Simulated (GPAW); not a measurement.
Consider Li2HN (R3m).

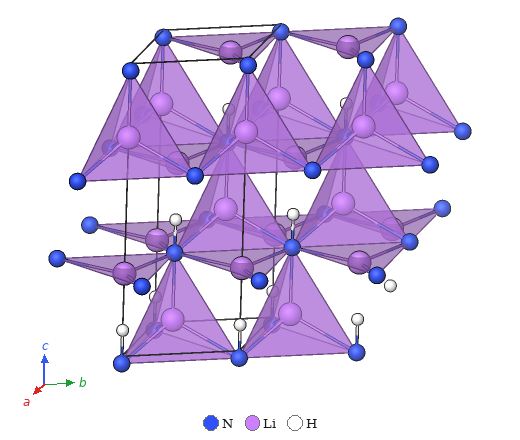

The structure (nitrogen blue, lithium purple, hydrogen white). Bonds to atoms that aren't drawn are left out. 1×2×1 conventional cells are drawn. Some periodic images of atoms are drawn too.

```
N Li H
1.0
     1.80155    1.04013    3.03234
    -1.80155    1.04013    3.03234
     0.00000   -2.08025    3.03234
N Li H
1 2 1
Direct
  0.02497 0.02497 0.02497
  0.25275 0.25275 0.25275
  0.71779 0.71779 0.71779
  0.91148 0.91148 0.91148
```

Absorber: atom 1, with 1 H at 1.03 Å, 1 Li at 2.07 Å, 3 Li at 2.09 Å and 3 Li at 2.29 Å (distorted cubic, site symmetry 3m). Method: GPAW, LDA, full core hole (charged cell), 32-atom cell with 7.2 Å between holes, 3×3×3 k points, dipole transitions, Gaussian full width 0.9 eV up to 4 eV, rising linearly to 3.5 eV at 25 eV.

**Question.** Predict the near-edge structure at the N K edge.

Main maxima up to 24 eV above the zero (height): 0.7 eV (1.88), 2.5 eV (1.38), 4.6 eV (2.19), 6.7 eV (1.71) and 14.9 eV (1.22). A K edge sees empty p states on the absorber. The total-energy difference plus the lowest empty eigenvalue puts the zero at 401.47 eV. One term is added: -7.76 eV, since the hole is spin-paired here and a spin-polarised one costs that much less in the free atom (computed apart). The photon energy is then 393.71 eV. The functional and the charged cell's background leave an error in such absolute values: in the free atom LDA prices this hole 3.5 eV below PBE (computed apart), and PBE is itself good to a few eV.

The N K spectrum (energy from the lowest empty level; intensity scaled to a mean of 1 over the first 20 eV; polarised curves are means over the symmetry-equivalent atoms):

| E (eV) | isotropic | ε ⊥ c | ε ∥ c |
| --- | --- | --- | --- |
| -2.0 | 0.00 | 0.00 | 0.00 |
| -0.5 | 0.04 | 0.00 | 0.11 |
| 1.0 | 1.61 | 0.08 | 4.68 |
| 2.5 | 1.38 | 1.13 | 1.87 |
| 4.0 | 1.31 | 1.49 | 0.96 |
| 5.5 | 1.24 | 1.31 | 1.09 |
| 7.0 | 1.64 | 2.10 | 0.73 |
| 8.5 | 0.85 | 0.94 | 0.69 |
| 10.0 | 0.41 | 0.38 | 0.47 |
| 11.5 | 0.43 | 0.34 | 0.60 |
| 13.0 | 0.84 | 0.63 | 1.24 |
| 14.5 | 1.20 | 0.81 | 1.99 |
| 16.0 | 1.08 | 0.79 | 1.65 |
| 17.5 | 0.80 | 0.82 | 0.77 |
| 19.0 | 0.58 | 0.63 | 0.50 |
| 20.5 | 0.54 | 0.50 | 0.62 |
| 22.0 | 0.50 | 0.47 | 0.55 |
| 23.5 | 0.46 | 0.46 | 0.47 |
| 25.0 | 0.46 | 0.48 | 0.42 |
| 26.5 | 0.45 | 0.49 | 0.37 |
| 28.0 | 0.44 | 0.48 | 0.37 |
| 29.5 | 0.45 | 0.47 | 0.41 |
| 31.0 | 0.49 | 0.53 | 0.41 |

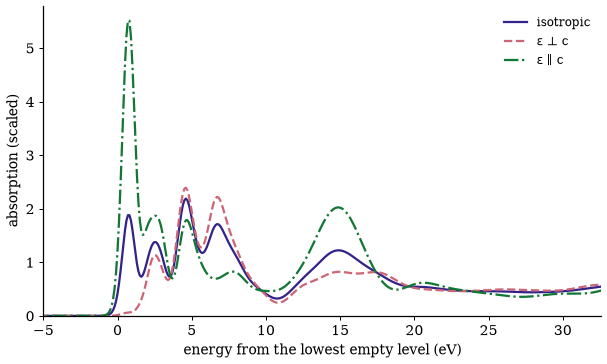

The N K edge.

The mesh is coarse (0.41 Å⁻¹ between points), so small maxima may be mesh ripples. The structure is a computed Materials Project entry and may be a hypothetical form.

Run times and hardware (GPAW, LDA, Li2HN, cutoff 500 eV), all on 4 MPI ranks of Arm Neoverse V2, shared host:

| run | atoms | k-mesh | spectrum's k-mesh | empty bands | core hole | wall time |
| --- | --- | --- | --- | --- | --- | --- |
| SCF | 4 | 8×8×8 | – | – | – | 5.4 s |
| core-level spectrum | 32 | 3×3×3 | 3×3×3 | 165 | FCH | 2.3 min |

[Banner, clock and machine lines of the logs are left out without a mark of their own.]

[Logs are printed without paths, hosts, clocks, repeated set-up lines and the standing remarks that a program may print on its own settings, such as how far it seeks lower states.]

[Hosts, paths, dates, database ids (printed as entryN), source tags and the programs' standing remarks are cut or masked in the printed files.]

[Lists of maxima count a maximum above −3 eV only where it reaches 4 % of the highest in the window and stands out from its surroundings by 2 % of it (1.5 % where it reaches 55 %); shoulders and weaker maxima are passed over, and of the rest the first, up to two pre-edge ones and the few strongest are named.]
